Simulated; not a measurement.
# Atoms in HfN

HfN, cubic, space group F4̄3m (No. 216), with a = 4.867 Å. Cell and atoms were relaxed with PBEsol.

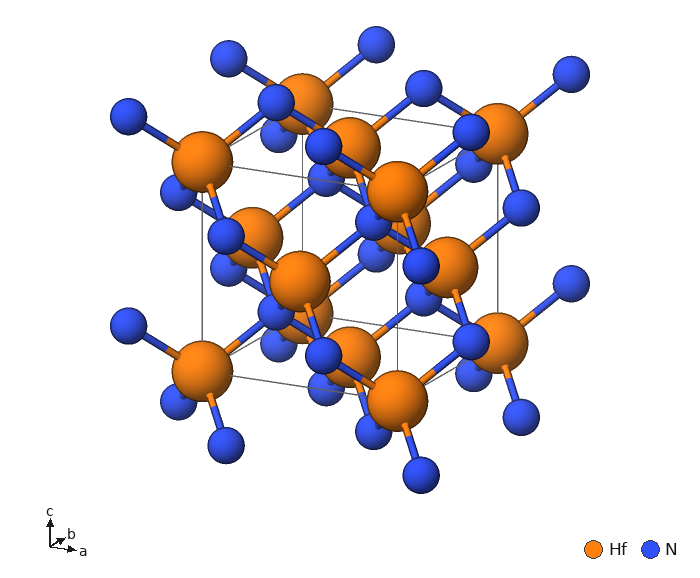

The frame is the conventional cell. Atoms beyond the cell are drawn where they complete the neighbours of those inside.

Each Hf has four N neighbours, 2.11 Å away, at the corners of a regular tetrahedron. The HfN₄ tetrahedra share corners with one another. Each N is bound to four Hf. The bonds link all atoms into one three-dimensional net.

With 4 formula units in a cell of 115.3 Å³ the density is 11.09 g/cm³. This is not the usual form of HfN, which has the space group Fm3̄m.

The run (cell relaxation, PBEsol, HfN, 2 atoms, k-mesh 18×18×18, cutoff 420 eV) took 16 s on 4 threads of AMD EPYC 7R13 (Zen 3), shared host.
